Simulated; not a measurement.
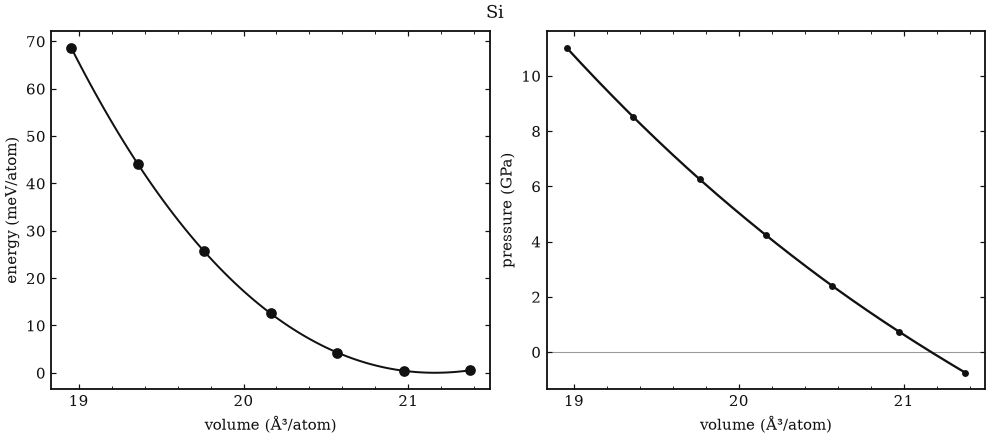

Figure. Energy and pressure against volume for Si, space group Fd-3m (No. 227).

A third-order Birch–Murnaghan fit gives V0 = 21.16 Å³/atom, B0 = 78.5 GPa and B′ = 4.4. The energy is 68.66 meV/atom at volume 18.95 Å³/atom and 0.52 meV/atom at 21.37 Å³/atom; the lowest computed point is at volume 20.97 Å³/atom (0.43 meV/atom), and no other minimum shows. The pressure falls from 11.02 GPa at volume 18.95 Å³/atom to −0.75 GPa at 21.37 Å³/atom, and changes sign near 21.17 Å³/atom.

Method: all-electron LAPW DFT, collinear spins; energies at scaled volumes of the given cell, shape and fractions fixed, counted from the fit's minimum, third-order Birch-Murnaghan fit. Level: BLYP, collinear spin.

- k mesh: 8×8×8
- occupations: Fermi–Dirac
- smearing width: 0.05 eV
- potentials: all electron LAPW, scalar relativistic
- program settings: basis error eV/atom 0.002

Cell as given: a = 3.849 Å, b = 3.849 Å, c = 3.849 Å, α = 60.00°, β = 60.00°, γ = 60.00°; 2 atoms.

Keep in mind: the program warns: seeded moment not kept.

Run time: the BLYP equation of state behind this (2 atoms in its input) took 48 s on one thread of Arm Neoverse V2. The host was shared, and the program was a development build.
